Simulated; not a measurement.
# GeF (quartet): wB97M-V, B2PLYP over vertical spin and charge gaps, def2-QZVPP

How well do these functionals follow the top wave-function level for GeF (quartet) over vertical spin and charge gaps?

Method: def2-QZVPP, all electrons in the functionals, frozen cores in the correlation of double hybrids and RPA; program: unnamed code, Gaussian basis.

Plan: wB97M-V, B2PLYP, at charge 0, quartet; charge 0, doublet; charge 0, sextet; charge 1, triplet; charge 1, quintet.

10 further runs of the same task are left out: 10 set aside as unsound or not needed.

### 1 What is computed

The geometry is a PBE0/def2-TZVP stationary point (not a proven minimum). No spin-orbit coupling is included. The filled d shell of Ge may be among the frozen orbitals whatever the setting's name suggests; the logs give the count.

2 atoms, charge 0, spin multiplicity 4.

Atoms are counted from 1 here; the program's logs count them from 0.

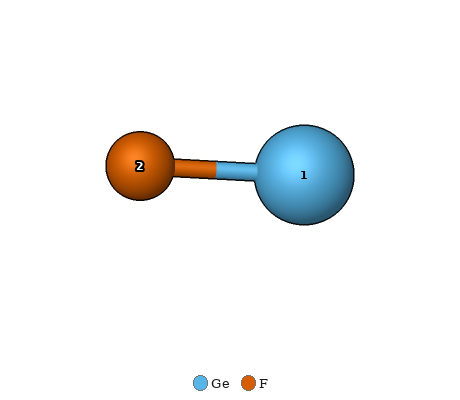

The geometry (germanium blue, fluorine orange); atoms are numbered from 1 in the order of the file.

Geometry (Å):

```xyz
2
charge 0, multiplicity 4
Ge    0.00000    0.00000    0.00000
F     0.00000    0.00000    1.76250
```

No dispersion term is added; wB97M-V holds VV10 nonlocal correlation.

The geometry shown and the zero of energy belong to the point charge 0, quartet. The yardstick, RCCSD(T), and other wave-function levels (R restricted, U unrestricted, valence and pair active spaces) come from earlier runs.

### 2 wB97M-V, charge 0, quartet

in.yaml

```yaml
crystal:
  periodic: [false, false, false]
  atoms:
    - {symbol: Ge, position_ang: [0.000000, 0.000000, 0.000000]}
    - {symbol: F, position_ang: [0.000000, 0.000000, 1.762500]}
basis:
  gaussian: {orbitals: "def2-QZVPP.json"}
magnetization: {spin_polarized: true, initial_magnetization: 3}
hamiltonian: {xc: {name: wB97M-V}}
output: {orbitals: {seedname: orbitals}}
```

Started as:

```sh
$ dft run in.yaml --threads 1 --pin off --events-out ev --progress --plain --max-ram 2393MiB
```

Output:

```text
Functional definition: wB97M-V
  name "wB97M-V"
  cite "Mardirossian & Head-Gordon, J. Chem. Phys. 144, 214110 (2016) doi:10.1063/1.4952647"
  cite "Becke, J. Chem. Phys. 107, 8554 (1997) doi:10.1063/1.475007"
  cite "Vydrov & Van Voorhis, J. Chem. Phys. 133, 244103 (2010) doi:10.1063/1.3521275"
  # Of w^i u^j: cxij and so on, Table III.
  parameter omega = 0.3/bohr
  parameter cx = 0.15
  parameter cx01 = 1.007
  parameter cx10 = 0.259
  parameter css00 = 0.443
  parameter css04 = -1.437
  parameter css10 = -4.535
  parameter css20 = -3.390
  parameter css43 = 4.278
  parameter cos00 = 1.000
  parameter cos10 = 1.358
  parameter cos20 = 2.924
  parameter cos21 = -8.812
  parameter cos60 = -1.390
  parameter cos61 = 9.142
  parameter b = 6.0
  parameter c = 0.01
  gx(w, u) = 1 - cx + cx01*u + cx10*w
  gss(w, u) = css00 + css04*u^4 + css10*w + css20*w^2 + css43*w^4*u^3
  gos(w, u) = cos00 + cos10*w + (cos20 + cos21*u)*w^2 + (cos60 + cos61*u)*w^6
  exchange = spin_sum(e_x_unif_sr(omega)*gx(b97_w, b97_u_x)) + cx*exact_x_sr(omega) + exact_x_lr(omega)
  correlation = spin_sum(e_c_pw_mod_same_spin*gss(b97_w, b97_u_same))
      + integral(e_c_pw_mod_opposite_spin*gos(b97_w_opposite, b97_u_opposite)) + vv10(b, c)
723 factors; their error is unknown
109 factors; integrals over basis functions are off by at most 5.8e-5 eV
mean field evaluation 1: about -59228.2595 eV, gradient 1.6e1 eV
mean field evaluation 2: about -59228.1945 eV, gradient 2.0e1 eV
mean field evaluation 4: about -59229.2792 eV, gradient 1.2e0 eV
mean field evaluation 8: about -59229.3886 eV, gradient 2.2e-1 eV
mean field evaluation 16: about -59229.3888 eV, gradient 6.7e-5 eV
mean field -59229.38878003 eV, -2176.6398905445 hartree, gradient 6.7e-5 eV, S^2 3.753938; 0 other end points of the search recorded, 0 dependent functions left out
reference -59229.38881185 eV, -2176.6398917137 hartree; 22, 19 occupied and 124, 127 virtual orbitals, 723 factors
Total energy: -59229.38881185 eV, -2176.6398917137 hartree
```

Wall time 3.7 s (1 thread of AMD EPYC 9R45, shared host); peak memory 0.38 GiB.

From the report: ⟨S²⟩ of the determinant 3.754 (pure quartet: 3.75).

### 3 wB97M-V, charge 0, doublet

Changes to in.yaml since step 2:

```diff
@@ -7,3 +7,3 @@
   gaussian: {orbitals: "def2-QZVPP.json"}
-magnetization: {spin_polarized: true, initial_magnetization: 3}
+magnetization: {spin_polarized: true, initial_magnetization: 1}
 hamiltonian: {xc: {name: wB97M-V}}
```

The command is unchanged.

Output:

```text
Functional definition: wB97M-V
  name "wB97M-V"
  cite "Mardirossian & Head-Gordon, J. Chem. Phys. 144, 214110 (2016) doi:10.1063/1.4952647"
  cite "Becke, J. Chem. Phys. 107, 8554 (1997) doi:10.1063/1.475007"
  cite "Vydrov & Van Voorhis, J. Chem. Phys. 133, 244103 (2010) doi:10.1063/1.3521275"
  # Of w^i u^j: cxij and so on, Table III.
  parameter omega = 0.3/bohr
  parameter cx = 0.15
  parameter cx01 = 1.007
  parameter cx10 = 0.259
  parameter css00 = 0.443
  parameter css04 = -1.437
  parameter css10 = -4.535
  parameter css20 = -3.390
  parameter css43 = 4.278
  parameter cos00 = 1.000
  parameter cos10 = 1.358
  parameter cos20 = 2.924
  parameter cos21 = -8.812
  parameter cos60 = -1.390
  parameter cos61 = 9.142
  parameter b = 6.0
  parameter c = 0.01
  gx(w, u) = 1 - cx + cx01*u + cx10*w
  gss(w, u) = css00 + css04*u^4 + css10*w + css20*w^2 + css43*w^4*u^3
  gos(w, u) = cos00 + cos10*w + (cos20 + cos21*u)*w^2 + (cos60 + cos61*u)*w^6
  exchange = spin_sum(e_x_unif_sr(omega)*gx(b97_w, b97_u_x)) + cx*exact_x_sr(omega) + exact_x_lr(omega)
  correlation = spin_sum(e_c_pw_mod_same_spin*gss(b97_w, b97_u_same))
      + integral(e_c_pw_mod_opposite_spin*gos(b97_w_opposite, b97_u_opposite)) + vv10(b, c)
723 factors; their error is unknown
109 factors; integrals over basis functions are off by at most 5.8e-5 eV
mean field evaluation 1: about -59231.4004 eV, gradient 2.6e1 eV
mean field evaluation 2: about -59228.9766 eV, gradient 4.2e1 eV
mean field evaluation 4: about -59233.6024 eV, gradient 3.9e-1 eV
mean field evaluation 8: about -59233.6861 eV, gradient 3.4e-2 eV
mean field evaluation 16: about -59233.6862 eV, gradient 5.6e-5 eV
mean field -59233.68615515 eV, -2176.7978161671 hartree, gradient 6.4e-5 eV, S^2 0.752796; 0 other end points of the search recorded, 0 dependent functions left out
reference -59233.68618746 eV, -2176.7978173546 hartree; 21, 20 occupied and 125, 126 virtual orbitals, 723 factors
Total energy: -59233.68618746 eV, -2176.7978173546 hartree
```

It took 4 s on 1 thread of AMD EPYC 9R45, shared host; peak memory 0.38 GiB.

From the report: ⟨S²⟩ of the determinant 0.753 (pure doublet: 0.75).

From charge 0, quartet: -4.297 eV.

### 4 wB97M-V, charge 0, sextet

Changes to in.yaml since step 3:

```diff
@@ -7,3 +7,3 @@
   gaussian: {orbitals: "def2-QZVPP.json"}
-magnetization: {spin_polarized: true, initial_magnetization: 1}
+magnetization: {spin_polarized: true, initial_magnetization: 5}
 hamiltonian: {xc: {name: wB97M-V}}
```

Launched as before.

Output:

```text
Functional definition: wB97M-V
  name "wB97M-V"
  cite "Mardirossian & Head-Gordon, J. Chem. Phys. 144, 214110 (2016) doi:10.1063/1.4952647"
  cite "Becke, J. Chem. Phys. 107, 8554 (1997) doi:10.1063/1.475007"
  cite "Vydrov & Van Voorhis, J. Chem. Phys. 133, 244103 (2010) doi:10.1063/1.3521275"
  # Of w^i u^j: cxij and so on, Table III.
  parameter omega = 0.3/bohr
  parameter cx = 0.15
  parameter cx01 = 1.007
  parameter cx10 = 0.259
  parameter css00 = 0.443
  parameter css04 = -1.437
  parameter css10 = -4.535
  parameter css20 = -3.390
  parameter css43 = 4.278
  parameter cos00 = 1.000
  parameter cos10 = 1.358
  parameter cos20 = 2.924
  parameter cos21 = -8.812
  parameter cos60 = -1.390
  parameter cos61 = 9.142
  parameter b = 6.0
  parameter c = 0.01
  gx(w, u) = 1 - cx + cx01*u + cx10*w
  gss(w, u) = css00 + css04*u^4 + css10*w + css20*w^2 + css43*w^4*u^3
  gos(w, u) = cos00 + cos10*w + (cos20 + cos21*u)*w^2 + (cos60 + cos61*u)*w^6
  exchange = spin_sum(e_x_unif_sr(omega)*gx(b97_w, b97_u_x)) + cx*exact_x_sr(omega) + exact_x_lr(omega)
  correlation = spin_sum(e_c_pw_mod_same_spin*gss(b97_w, b97_u_same))
      + integral(e_c_pw_mod_opposite_spin*gos(b97_w_opposite, b97_u_opposite)) + vv10(b, c)
723 factors; their error is unknown
109 factors; integrals over basis functions are off by at most 5.8e-5 eV
mean field evaluation 1: about -59216.1922 eV, gradient 2.4e1 eV
mean field evaluation 2: about -59218.3692 eV, gradient 2.5e1 eV
mean field evaluation 4: about -59220.0477 eV, gradient 1.6e0 eV
mean field evaluation 8: about -59220.1608 eV, gradient 2.1e-1 eV
mean field evaluation 16: about -59220.1608 eV, gradient 1.9e-5 eV
mean field -59220.16081670 eV, -2176.3007691470 hartree, gradient 1.9e-5 eV, S^2 8.753056; 0 other end points of the search recorded, 0 dependent functions left out
reference -59220.16084730 eV, -2176.3007702717 hartree; 23, 18 occupied and 123, 128 virtual orbitals, 723 factors
Total energy: -59220.16084730 eV, -2176.3007702717 hartree
```

It took 3.4 s on 1 thread of AMD EPYC 9R45, shared host; peak memory 0.38 GiB.

From the report: ⟨S²⟩ of the determinant 8.753 (pure sextet: 8.75).

From charge 0, quartet: +9.228 eV.

### 5 wB97M-V, charge 1, triplet

Changes to in.yaml since step 4:

```diff
@@ -7,3 +7,4 @@
   gaussian: {orbitals: "def2-QZVPP.json"}
-magnetization: {spin_polarized: true, initial_magnetization: 5}
+total_charge: 1
+magnetization: {spin_polarized: true, initial_magnetization: 2}
 hamiltonian: {xc: {name: wB97M-V}}
```

Same command.

Output:

```text
Functional definition: wB97M-V
  name "wB97M-V"
  cite "Mardirossian & Head-Gordon, J. Chem. Phys. 144, 214110 (2016) doi:10.1063/1.4952647"
  cite "Becke, J. Chem. Phys. 107, 8554 (1997) doi:10.1063/1.475007"
  cite "Vydrov & Van Voorhis, J. Chem. Phys. 133, 244103 (2010) doi:10.1063/1.3521275"
  # Of w^i u^j: cxij and so on, Table III.
  parameter omega = 0.3/bohr
  parameter cx = 0.15
  parameter cx01 = 1.007
  parameter cx10 = 0.259
  parameter css00 = 0.443
  parameter css04 = -1.437
  parameter css10 = -4.535
  parameter css20 = -3.390
  parameter css43 = 4.278
  parameter cos00 = 1.000
  parameter cos10 = 1.358
  parameter cos20 = 2.924
  parameter cos21 = -8.812
  parameter cos60 = -1.390
  parameter cos61 = 9.142
  parameter b = 6.0
  parameter c = 0.01
  gx(w, u) = 1 - cx + cx01*u + cx10*w
  gss(w, u) = css00 + css04*u^4 + css10*w + css20*w^2 + css43*w^4*u^3
  gos(w, u) = cos00 + cos10*w + (cos20 + cos21*u)*w^2 + (cos60 + cos61*u)*w^6
  exchange = spin_sum(e_x_unif_sr(omega)*gx(b97_w, b97_u_x)) + cx*exact_x_sr(omega) + exact_x_lr(omega)
  correlation = spin_sum(e_c_pw_mod_same_spin*gss(b97_w, b97_u_same))
      + integral(e_c_pw_mod_opposite_spin*gos(b97_w_opposite, b97_u_opposite)) + vv10(b, c)
723 factors; their error is unknown
109 factors; integrals over basis functions are off by at most 5.8e-5 eV
mean field evaluation 1: about -59206.4935 eV, gradient 6.9e1 eV
mean field evaluation 2: about -59104.0224 eV, gradient 1.6e2 eV
mean field evaluation 4: about -59220.9293 eV, gradient 4.6e0 eV
mean field evaluation 8: about -59221.0668 eV, gradient 1.8e-1 eV
mean field evaluation 16: about -59221.1499 eV, gradient 6.5e-5 eV
mean field -59221.14990593 eV, -2176.3371175058 hartree, gradient 7.1e-5 eV, S^2 2.008297; 1 other end points of the search recorded, 0 dependent functions left out
reference -59221.14994221 eV, -2176.3371188392 hartree; 21, 19 occupied and 125, 127 virtual orbitals, 723 factors
Total energy: -59221.14994221 eV, -2176.3371188392 hartree
```

It took 4.2 s on 1 thread of AMD EPYC 9R45, shared host; peak memory 0.39 GiB.

From the report: ⟨S²⟩ of the determinant 2.008 (pure triplet: 2.00).

From charge 0, quartet: +8.239 eV.

### 6 wB97M-V, charge 1, quintet

Changes to in.yaml since step 5:

```diff
@@ -8,3 +8,3 @@
 total_charge: 1
-magnetization: {spin_polarized: true, initial_magnetization: 2}
+magnetization: {spin_polarized: true, initial_magnetization: 4}
 hamiltonian: {xc: {name: wB97M-V}}
```

The command is unchanged.

Output:

```text
Functional definition: wB97M-V
  name "wB97M-V"
  cite "Mardirossian & Head-Gordon, J. Chem. Phys. 144, 214110 (2016) doi:10.1063/1.4952647"
  cite "Becke, J. Chem. Phys. 107, 8554 (1997) doi:10.1063/1.475007"
  cite "Vydrov & Van Voorhis, J. Chem. Phys. 133, 244103 (2010) doi:10.1063/1.3521275"
  # Of w^i u^j: cxij and so on, Table III.
  parameter omega = 0.3/bohr
  parameter cx = 0.15
  parameter cx01 = 1.007
  parameter cx10 = 0.259
  parameter css00 = 0.443
  parameter css04 = -1.437
  parameter css10 = -4.535
  parameter css20 = -3.390
  parameter css43 = 4.278
  parameter cos00 = 1.000
  parameter cos10 = 1.358
  parameter cos20 = 2.924
  parameter cos21 = -8.812
  parameter cos60 = -1.390
  parameter cos61 = 9.142
  parameter b = 6.0
  parameter c = 0.01
  gx(w, u) = 1 - cx + cx01*u + cx10*w
  gss(w, u) = css00 + css04*u^4 + css10*w + css20*w^2 + css43*w^4*u^3
  gos(w, u) = cos00 + cos10*w + (cos20 + cos21*u)*w^2 + (cos60 + cos61*u)*w^6
  exchange = spin_sum(e_x_unif_sr(omega)*gx(b97_w, b97_u_x)) + cx*exact_x_sr(omega) + exact_x_lr(omega)
  correlation = spin_sum(e_c_pw_mod_same_spin*gss(b97_w, b97_u_same))
      + integral(e_c_pw_mod_opposite_spin*gos(b97_w_opposite, b97_u_opposite)) + vv10(b, c)
723 factors; their error is unknown
109 factors; integrals over basis functions are off by at most 5.8e-5 eV
mean field evaluation 1: about -59211.7657 eV, gradient 3.1e1 eV
mean field evaluation 2: about -59212.6531 eV, gradient 2.6e1 eV
mean field evaluation 4: about -59214.3106 eV, gradient 1.5e0 eV
mean field evaluation 8: about -59214.4002 eV, gradient 2.1e-1 eV
mean field -59214.40024279 eV, -2176.0890719604 hartree, gradient 4.7e-5 eV, S^2 6.003153; 0 other end points of the search recorded, 0 dependent functions left out
reference -59214.40027827 eV, -2176.0890732645 hartree; 22, 18 occupied and 124, 128 virtual orbitals, 723 factors
Total energy: -59214.40027827 eV, -2176.0890732645 hartree
```

Run time: 3.4 s. Hardware: 1 thread of AMD EPYC 9R45, shared host; peak memory 0.38 GiB.

From the report: ⟨S²⟩ of the determinant 6.003 (pure quintet: 6.00).

From charge 0, quartet: +14.989 eV.

(Part 1 of 2 ends here.)
